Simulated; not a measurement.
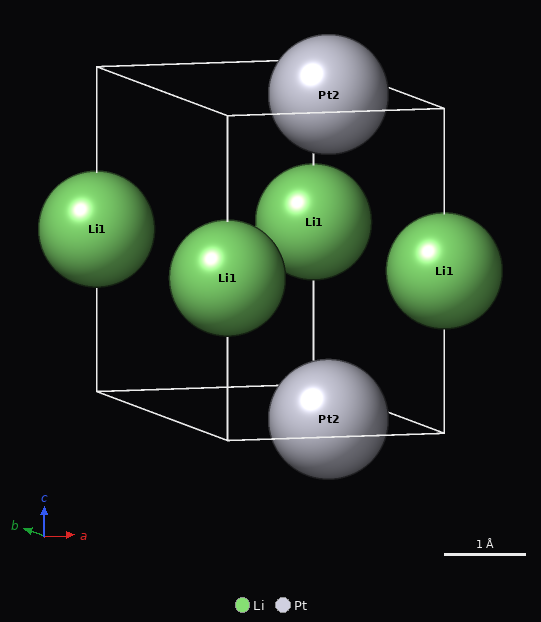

*The input geometry (spheres-only view of the cell of the calculation, seen at an oblique angle; atoms are numbered from 1 in the order of the input). An atom can appear more than once, as a periodic image.*

**Single-point calculation of LiPt**

System: LiPt (2 atoms in the cell).
Method: DFT, LDA, plane waves, PAW, no spin polarisation.

The structure derives from an entry of the Crystallography Open Database. Figures and captions count atoms from 1; the log counts them from 0 in places.

Input:
```yaml
crystal:
  lattice:
    - [2.728002163625, 0.0, 0.0]
    - [-1.364001081813, 2.362519175278, 0.0]
    - [0.0, 0.0, 4.2260015415]
  atoms:
    - { symbol: Li, position: [-2.775557561563e-17, 0.0, 0.5] }
    - { symbol: Pt, position: [0.6666666666667, 0.3333333333333, 0.0] }
basis:
  ecutwfc: 500
  ecutrho_ratio: 4
kpoints:
  mp_grid: { grid: [14, 14, 8] }
hamiltonian:
  xc: lda
scf:
  occupations: { method: tetrahedron_uncorrected }
output:
  forces: true
  stress: true
  write_density: true
  write_potential: true
  elf: true
  volumetric_format: npy
```

Run as:
```bash
dft run input.yaml --threads 4 --pin off --max-ram 9216MiB --backend cpu --events-out ev --progress --plain --runs-dir out
```

Log:
```
Engine: dft, aarch64-unknown-linux-gnu
Pseudopotentials: kind: paw
Pseudopotential: Li, paw, valence charge 3, recommended cutoff 420 eV (normal), Li.paw
Pseudopotential: Pt, paw, valence charge 18, recommended cutoff 420 eV (normal), Pt.paw
Functional definition: SPW92
  exchange = slater_x
  correlation = pw_c
Crystal: 2 atoms, lattice volume = 27.236 Å³
Basis set: ecut = 500 eV, 687 PW (Γ)
Bands: 15, of which v1, the nominal top of the filled ones, is band 11 counted from 1 (10 counted from 0)
Symmetry: 12 space group operations
Space group: P-6m2 (ITA 187), of the structure as read, at distance tolerance 3.0e-5 Å
k-points: 120 of 1568 (time reversal used)
Non-local potential: Li, projectors of the file, l = 0: 3, l = 1: 2, l = 2: 1
Non-local potential: Pt, projectors of the file, l = 0: 3, l = 1: 2, l = 2: 2, l = 3: 1
PAW form: soft (Blöchl's): semilocal exchange-correlation on the pseudo side does not see the compensation charge
PAW frozen core: Pt, regenerated for the run's functional, and the local potential with it (the file was generated under x = pbe(κ = 0.804, μ = 0.2195149727645171), c = pbe(β = 0.06672455060314922))
PAW one-centre angular grid: Li, 110 points (default); XC on 64 Gauss nodes
PAW one-centre angular grid: Pt, 590 points (default); XC on 64 Gauss nodes
Initial density: superposition of atomic densities (neutral atoms: chi_scale 0, normalization atom), corrected by the library's trained network
Initial wavefunctions: pseudopotential atomic-orbital guess
Functional: x = slater, c = lda
SCF iter   1: F=—  HF=-12447.807776 eV  |F-HF|=—  |Δ(HF+E_count)|=         —  Δρ=7.67e-3  dr2=6.35e-3  ethr=1.77e-3  ⟨swp⟩=5.4  Hψ=8865  notcnv=0
preconditioner: auto → none  [metal: no gap  n_scr=2 (ndim 8)  ℏωp=23.6 eV  f_vac=0.000  sad-step TF]
SCF iter   2: F=—  HF=-12447.802766 eV  |F-HF|=—  |Δ(HF+E_count)|=   5.01e-3  Δρ=3.58e-3  dr2=1.05e-3  ethr=3.03e-5  ⟨swp⟩=2.1  Hψ=4048  notcnv=0  defer=39
SCF iter   3: F=—  HF=-12447.802079 eV  |F-HF|=—  |Δ(HF+E_count)|=   6.87e-4  Δρ=2.00e-3  dr2=1.82e-3  ethr=5.00e-6  ⟨swp⟩=2.6  Hψ=3131  notcnv=0  defer=39
SCF iter   4: F=—  HF=-12447.801687 eV  |F-HF|=—  |Δ(HF+E_count)|=   3.92e-4  Δρ=4.02e-4  dr2=2.08e-5  ethr=5.00e-6  ⟨swp⟩=2.1  Hψ=2837  notcnv=0  defer=39
SCF iter   5: F=—  HF=-12447.801688 eV  |F-HF|=—  |Δ(HF+E_count)|=   1.44e-6  Δρ=6.60e-5  dr2=9.39e-7  ethr=9.93e-8  ⟨swp⟩=2.9  Hψ=3178  notcnv=0  defer=39
SCF iter   6: F=-12447.801688 eV  HF=-12447.801688 eV  |F-HF|=1.16e-8  |Δ(HF+E_count)|=   3.02e-8  Δρ=1.19e-5  dr2=2.78e-8  ethr=4.76e-10  ⟨swp⟩=5.9  Hψ=11071  notcnv=0
SCF 1 converged in 6 iterations: F = -12447.801688 eV  dr2 = 2.78e-8
  greatest PAW one-centre occupation: 1.000 electrons in one spin orbital (limit 2), on the Li atom at site 0 (counted from 0), in its partial waves of l = 0
```

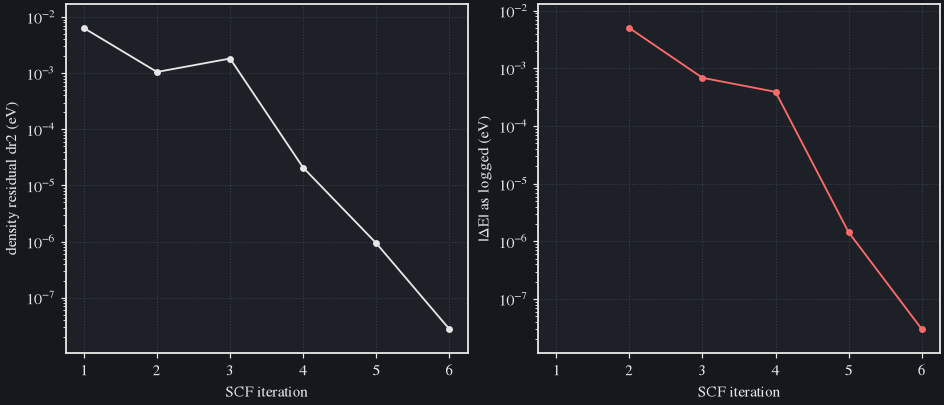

*Convergence of the self-consistent field: density residual dr2 and size of the energy change against the SCF iteration.*

The residual falls almost steadily, with no more than small rises.

```
SCF converged after 6 iterations
Free energy (F): -12447.801688 eV
Harris-Foulkes:  -12447.801688 eV  (|F-HF|=1.16e-8)
Internal energy: -12447.801686 eV  (E = F + TS)
E sigma→0 (E₀):  -12447.801688 eV
Entropy (-TS):   -0.000002 eV (-0.001 meV/atom)
Fermi energy:    13.851349 eV
--- Per-component energies (eV) ---
  E_band       = -348.388369
  E_kinetic    = 661.944845
  E_local      = -2412.607798  (includes V_loc(G=0)·N_el)
  E_nonlocal   = 173.457412
  E_hartree    = 926.714419
  E_xc         = -271.764381
  E_vxc        = -317.556430  (∫ρ·V_xc dr)
  E_paw        = -9196.347553  (= ΣΔE_a)
  E_vpaw       = -307.047475  (= ΣTr[D̂ρ^β])
  E_aug_tail   = 0.000065  (compensation charges beyond the density's cutoff)
  E_ewald      = -2329.662565
  E_core_change = 0.463869  (= ΣΔE_core)
  E_smearing   = -0.000002  (= −TS)
  E_closure    = -0.000000  (closes the sum)
  Σ components = -12447.801688   (vs F -12447.801688, Δ=0.00e0)
--- Forces (eV/Å), atoms counted from 1 ---
  atom   1  Li     0.00000000    -0.00000000     0.00000000
  atom   2  Pt    -0.00000000     0.00000000     0.00000000
  max |Σ_I F_I| component: 1.85e-17 eV/Å
--- Stress (GPa, compression-positive) ---
       -5.258451      -0.000000       0.000000
       -0.000000      -5.258451       0.000000
        0.000000       0.000000      -4.622607
  P = ⅓ Tr σ = -5.0465 GPa (-50.465 kbar)
--- Band table (eV; the first three rows and the last of 120) ---
  k-point 0: bands = ["-84.6214", "-38.5949", "-38.5949", "-38.5859", "-30.8476", "5.4764", "9.0812", "10.4761", "10.4761", "12.9086", "12.9086", "14.0175", "21.0133", "29.6799", "30.3258"]
  k-point 1: bands = ["-84.6214", "-38.5949", "-38.5949", "-38.5862", "-30.8470", "5.5040", "9.1680", "10.4781", "10.4781", "12.9000", "12.9000", "13.6270", "21.5663", "29.6164", "30.3264"]
  k-point 2: bands = ["-84.6214", "-38.5949", "-38.5949", "-38.5872", "-30.8455", "5.5703", "9.4363", "10.4828", "10.4828", "12.7392", "12.8795", "12.8795", "22.9290", "29.4390", "30.2781"]
  k-point 119: bands = ["-84.5899", "-38.9280", "-38.8634", "-38.5238", "-30.7913", "9.6758", "9.6840", "10.3551", "10.5862", "11.8930", "16.3463", "18.9333", "19.7453", "19.7972", "22.0875"]
```

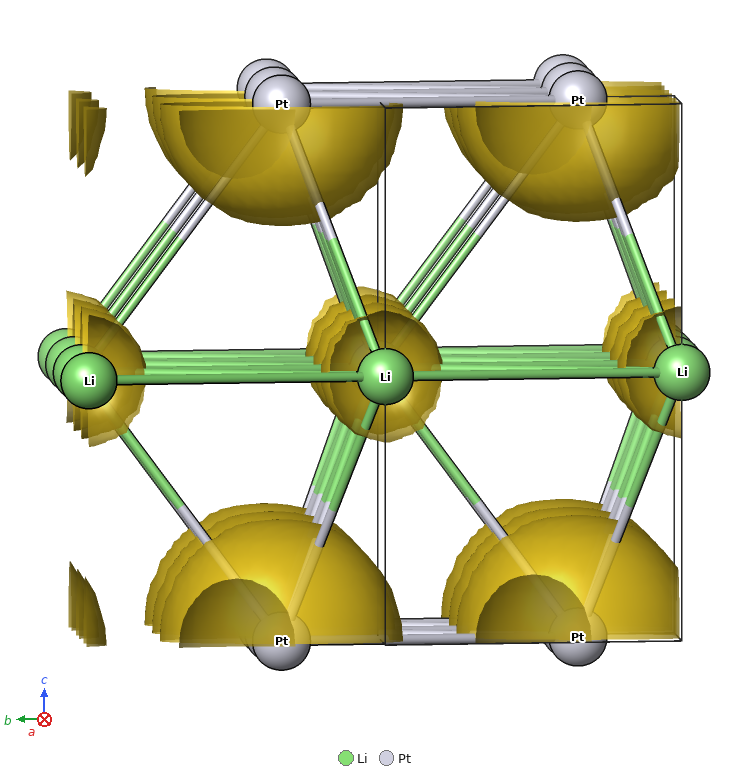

*Isosurface of the valence electron density at 1 e/Å³ (yellow), seen at an oblique angle. Sticks mark near contacts. The outline is the cell set on symmetry axes.*

At this value the density breaks into separate islands; it holds about 70 % of the electrons treated as valence (semicore included). It is pinched off along the Li–Pt (2.64 Å), Li–Li (2.73 Å) and Pt–Pt (2.73 Å) contacts. On the grid the lowest density along these lines, outside the cores, is 0.14 e/Å³ (Li–Pt, 2.64 Å), 0.06 e/Å³ (Li–Li, 2.73 Å) and 0.42 e/Å³ (Pt–Pt, 2.73 Å). In a PAW calculation such maps are meaningful between the atoms, not at the nuclei.

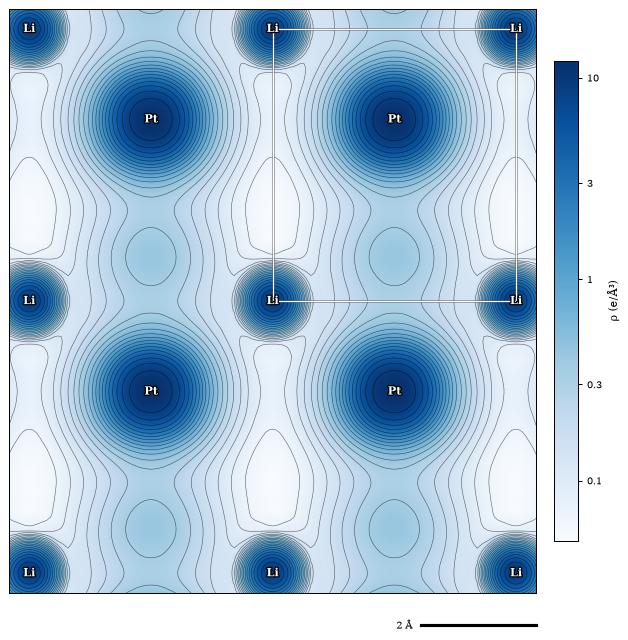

*Valence electron density on the (110) plane of the conventional cell.*

Li–Pt (2.64 Å): the density is about 0.28 e/Å³ at the midpoint. Away from the nuclei the density in this plane falls to 0.05 e/Å³ at its lowest.

Key numbers:

- outcome: converged
- space group (tolerance 0.01 Å): P-6m2 (187)
- electrons treated: 21
- free energy: −12447.8017 eV
- Fermi energy: 13.851 eV
- pressure: −5.05 GPa
- largest force (length of the vector): under 0.001 eV/Å
- hardware: 4 threads of Arm Neoverse V1, 24 GiB of memory available, shared host
- wall time: 1.8 s (CPU time 6.1 s)
- peak memory: 0.37 GiB

Remarks:

Settings chosen away from the usual ones: hamiltonian.xc = "lda", scf.occupations.width = null, scf.occupations.method = "tetrahedron_uncorrected". Spin–orbit coupling is left out, which matters for Pt. The cell is under a tension of 5.0 GPa at this level, so it is not at its equilibrium volume.
